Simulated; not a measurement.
**The cluster Si2O2+ (doublet): one molecule under many settings**

How do the results and run time of the cluster Si2O2+ (doublet) respond when the settings are drawn wide?

Computed with an electronic-structure code, Gaussian basis. Level: the settings change from run to run.

### Step 1. The molecule

The geometry comes from an earlier relaxation with PBE0-D4 in a triple-zeta def2 set; it is a stationary point.

4 atoms, charge 1, spin multiplicity 2.

Atoms are counted from 1 here; the program's logs count them from 0.

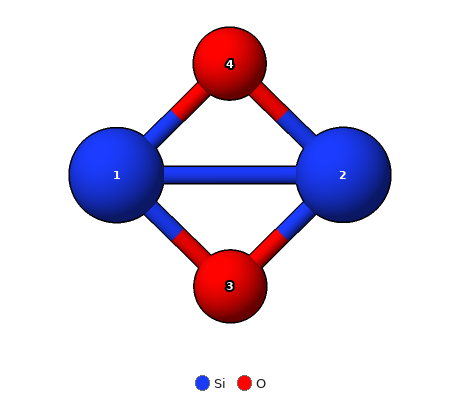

The geometry (silicon blue, oxygen red); atoms are numbered from 1 in the order of the file.

### Step 2. PBE0/cc-pVTZ-DK

This run has charge +2, multiplicity 1, finite nuclei, D3(BJ) with three-body dispersion, the search for lower states set to light.

Input file in.yaml:

```yaml
crystal:
  periodic: [false, false, false]
  atoms:
    - {symbol: Si, position_ang: [0.878782, -0.796898, 0.132739]}
    - {symbol: Si, position_ang: [-0.878718, 0.796851, -0.132738]}
    - {symbol: O, position_ang: [-0.310190, -0.510710, -1.013595]}
    - {symbol: O, position_ang: [0.310126, 0.510757, 1.013594]}
basis:
  gaussian: {orbitals: cc-pVTZ-DK, nuclear_model: gaussian}
total_charge: 2
hamiltonian: {xc: {name: PBE0}, dispersion: d3bjatm}
scf: {lower_state_search: light}
output: {forces: true}
```

The run is started by

```bash
dft run in.yaml --threads 4 --pin off --events-out ev --progress --plain --max-ram 3916MiB
```

Log:

```text
Functional definition: PBE0
  name "PBE0"
  cite "Adamo & Barone, J. Chem. Phys. 110, 6158 (1999) doi:10.1063/1.478522"
  cite "Perdew, Burke & Ernzerhof, Phys. Rev. Lett. 77, 3865 (1996) doi:10.1103/PhysRevLett.77.3865"
  parent pbe
  parameter a = 0.25
  parameter kappa = 0.804
  parameter beta = 0.06672455060314922
  exchange = (1 - a)*pbe_x(kappa = kappa, mu = beta*pi^2/3) + a*exact_x
  correlation = pbe_c(beta = beta)
904 factors; their error is unknown
mean field evaluation 1: about -19812.5242 eV, gradient 1.5e2 eV
mean field evaluation 2: about -19620.5969 eV, gradient 2.7e2 eV
mean field evaluation 4: about -19853.0377 eV, gradient 6.2e0 eV
mean field evaluation 8: about -19853.1130 eV, gradient 1.7e-1 eV
mean field evaluation 16: about -19853.1671 eV, gradient 9.2e-5 eV
mean field -19853.16710199 eV, -729.5904340380 hartree, gradient 1.2e-5 eV, S^2 0.000000; 0 other end points of the search recorded, 0 dependent functions left out
the calculation of the forces begins
reference -19853.16712680 eV, -729.5904349497 hartree; 21, 21 occupied and 107, 107 virtual orbitals, 904 factors
Total energy: -19853.26033571 eV, -729.5938603141 hartree
Relativity: scalar
Atom 0 at     0.878782    -0.796898     0.132739 Å, force    -0.223290     0.201616    -0.034667 eV/Å
Atom 1 at    -0.878718     0.796851    -0.132738 Å, force     0.221967    -0.200464     0.034656 eV/Å
Atom 2 at    -0.310190    -0.510710    -1.013595 Å, force    -0.044045    -0.076591    -0.149022 eV/Å
Atom 3 at     0.310126     0.510757     1.013594 Å, force     0.045368     0.075440     0.149033 eV/Å
Dipole moment:    -0.000023     0.000035    -0.000016 e Å
```

Run time: 1.2 s. Hardware: 4 threads of Arm Neoverse V1, shared host.

Largest force 0.303 eV/Å.

### Step 3. PBE0-DH/6-31G

in.yaml, as its differences from that of step 2:

```diff
@@ -8,6 +8,7 @@
 basis:
-  gaussian: {orbitals: cc-pVTZ-DK, nuclear_model: gaussian}
-total_charge: 2
-hamiltonian: {xc: {name: PBE0}, dispersion: d3bjatm}
-scf: {lower_state_search: light}
+  gaussian: {orbitals: 6-31G}
+total_charge: 1
+magnetization: {spin_polarized: true, initial_magnetization: 1}
+hamiltonian: {xc: {name: PBE0-DH}}
+scf: {omitted_lower_state_checks: [starts]}
 output: {forces: true}
```

The command is unchanged.

Log, shortened:

```text
Functional definition: PBE0-DH
  name "PBE0-DH"
  cite "Brémond & Adamo, J. Chem. Phys. 135, 024106 (2011) doi:10.1063/1.3604569"
  cite "Perdew, Burke & Ernzerhof, Phys. Rev. Lett. 77, 3865 (1996) doi:10.1103/PhysRevLett.77.3865"
[...]
430 factors; integrals over basis functions are off by at most 7.5e-5 eV
[...]
mean field -19821.13553179 eV, -728.4132955449 hartree, gradient 4.5e-6 eV, S^2 0.762338; 0 other end points of the search recorded, 0 dependent functions left out
12 core orbitals not correlated: weight in the atoms' cores, before any rotation towards them, 1.000 or more for the frozen orbitals, at most 0.000 for the correlated occupied ones
reference -19821.13554824 eV, -728.4132961496 hartree; 10, 9 occupied and 22, 23 virtual orbitals, 430 factors
second order -12.45336738 eV of doubles, -0.00000000 eV of singles
[...]
Total energy: -19822.69221916 eV, -728.4705027509 hartree
Atom 0 at     0.878782    -0.796898     0.132739 Å, force     5.004545    -4.539598     0.754303 eV/Å
Atom 1 at    -0.878718     0.796851    -0.132738 Å, force    -5.006383     4.541385    -0.754466 eV/Å
Atom 2 at    -0.310190    -0.510710    -1.013595 Å, force    -0.804887    -1.331772    -2.638130 eV/Å
Atom 3 at     0.310126     0.510757     1.013594 Å, force     0.806725     1.329985     2.638294 eV/Å
Dipole moment:    -0.000078     0.000080    -0.000021 e Å
Checks for a lower state left out: starts
```

It took 1.6 s on 4 threads of Arm Neoverse V1, shared host.

Largest force 6.801 eV/Å, ⟨S²⟩ 0.762.

### Step 4. BCCD(T)/def2-SVP

This run has restricted open-shell orbitals, a point charge of 0.50 e beside it, correlated electrons set to outside_noble_gas.

in.yaml, as its differences from that of step 3:

```diff
@@ -8,7 +8,7 @@
 basis:
-  gaussian: {orbitals: 6-31G}
+  gaussian: {orbitals: def2-SVP, point_charges: [{charge: 0.50, position_ang: [4.445, -0.694, -0.606]}]}
 total_charge: 1
-magnetization: {spin_polarized: true, initial_magnetization: 1}
-hamiltonian: {xc: {name: PBE0-DH}}
+magnetization: {spin_polarized: false, initial_magnetization: 1}
+hamiltonian: {xc: {name: HF}}
+correlation: {method: bccd_t, electrons: outside_noble_gas}
 scf: {omitted_lower_state_checks: [starts]}
-output: {forces: true}
```

The command is unchanged.

Log, shortened:

```text
Functional definition: HF
  name "HF"
  cite "Fock, Z. Phys. 61, 126 (1930) doi:10.1007/BF01340294"
  parent pbe
[...]
584 factors; integrals over basis functions are off by at most 6.1e-4 eV
[...]
mean field -19782.15238495 eV, -726.9806913226 hartree, gradient 2.9e-6 eV, S^2 0.750000; 1 other end points of the search recorded, 0 dependent functions left out
[...]
determinant -19782.15238495 eV, -726.9806913226 hartree, with singles and doubles -19796.28704171 eV, -727.5001303777 hartree
determinant -19778.93413729 eV, -726.8624229023 hartree, with singles and doubles -19793.54328056 eV, -727.3992990149 hartree
12 core orbitals not correlated: weight in the atoms' cores, before any rotation towards them, 1.000 or more for the frozen orbitals, at most 0.000 for the correlated occupied ones
reference -19782.15238495 eV, -726.9806913226 hartree; 10, 9 occupied and 42, 43 virtual orbitals, 584 factors
second order -13.61986455 eV of doubles, -0.05306940 eV of singles
cycle   1  -14.07422761 eV  change    6.0e-2 eV  update   4.0e-2
[...]
cycle  11  -14.10259732 eV  change    8.1e-6 eV  update   1.7e-5
perturbative correction -0.60359021 eV, -0.0221815312 hartree
Total energy: -19796.85857248 eV, -727.5211337460 hartree
Checks for a lower state left out: starts
```

Run time: 3 s. Hardware: 4 threads of Arm Neoverse V1, shared host.

### Step 5. r2SCANh/cc-pVTZ

This run has restricted open-shell orbitals, coordinates scaled by 0.96, D4 dispersion, the search for lower states set to off.

Input file in.yaml:

```yaml
crystal:
  periodic: [false, false, false]
  atoms:
    - {symbol: Si, position_ang: [0.843631, -0.765022, 0.127429]}
    - {symbol: Si, position_ang: [-0.843569, 0.764977, -0.127428]}
    - {symbol: O, position_ang: [-0.297782, -0.490281, -0.973051]}
    - {symbol: O, position_ang: [0.297721, 0.490327, 0.973050]}
basis:
  gaussian: {orbitals: cc-pVTZ}
total_charge: 1
magnetization: {spin_polarized: false, initial_magnetization: 1}
hamiltonian: {xc: {name: r2SCANh}, dispersion: d4}
scf: {lower_state_search: off}
output: {forces: true}
```

Same command.

Log, shortened:

```text
Functional definition: r2SCANh
  name "r2SCANh"
  cite "Bursch, Neugebauer, Ehlert & Grimme, J. Chem. Phys. 156, 134105 (2022) doi:10.1063/5.0086040"
  cite "Furness, Kaplan, Ning, Perdew & Sun, J. Phys. Chem. Lett. 11, 8208 (2020) doi:10.1021/acs.jpclett.0c02405"
  cite "Furness, Kaplan, Ning, Perdew & Sun, J. Phys. Chem. Lett. 11, 9248 (2020) doi:10.1021/acs.jpclett.0c03077"
  parent r2scan
[...]
884 factors; their error is unknown
[...]
mean field -19840.46359559 eV, -729.1235887888 hartree, gradient 8.7e-6 eV, S^2 0.750000; 0 other end points of the search recorded, 0 dependent functions left out
[...]
reference -19840.46360585 eV, -729.1235891656 hartree; 22, 21 occupied and 106, 107 virtual orbitals, 884 factors
Total energy: -19840.48862352 eV, -729.1245085482 hartree
Atom 0 at     0.843631    -0.765022     0.127429 Å, force     2.744046    -2.489852     0.412718 eV/Å
Atom 1 at    -0.843569     0.764977    -0.127428 Å, force    -2.746176     2.491892    -0.412862 eV/Å
Atom 2 at    -0.297782    -0.490281    -0.973051 Å, force    -0.906980    -1.500623    -2.972707 eV/Å
Atom 3 at     0.297721     0.490327     0.973050 Å, force     0.909110     1.498583     2.972850 eV/Å
Dipole moment:    -0.000096     0.000091    -0.000022 e Å
Checks for a lower state left out: stability, starts, cluster_reference, orbital_swaps, neighbouring_geometries, increment
```

Wall time 2.7 s (4 threads of Arm Neoverse V1, shared host).

Largest force 3.731 eV/Å.

### Step 6. All runs side by side

```
           level  charge  multiplicity               geometry  functions  energy (eV)   time
 PBE0/cc-pVTZ-DK       2             1                relaxed        128   -19853.260  1.2 s
   PBE0-DH/6-31G       1             2                relaxed         44   -19822.692  1.6 s
BCCD(T)/def2-SVP       1             2  relaxed, point charge         64   -19796.859    3 s
 r2SCANh/cc-pVTZ       1             2                 scaled        128   -19840.489  2.7 s
```

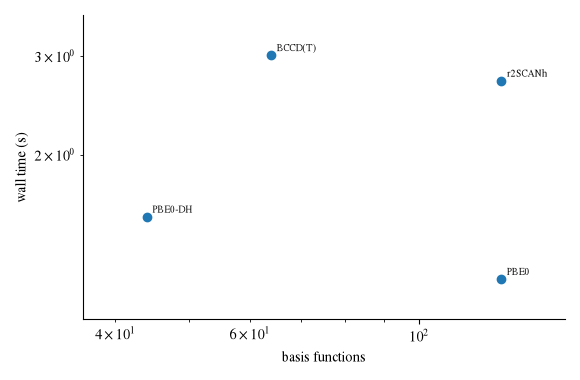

Wall time against the number of basis functions (shared host).

### Step 7. Results

```
quantity                   value
    runs                       4
quickest  PBE0/cc-pVTZ-DK, 1.2 s
 slowest   BCCD(T)/def2-SVP, 3 s
```

In words: The runs differ in state or geometry as well as level, so their energies can't be set against each other. Run time spans a factor of 3, from PBE0/cc-pVTZ-DK to BCCD(T)/def2-SVP. The jobs differ in tasks and options as well as level. At the PBE0-D4/def2-TZVP geometry and in the same state, the sound runs without point charges leave forces up to 6.80 eV/Å (PBE0-DH/6-31G).
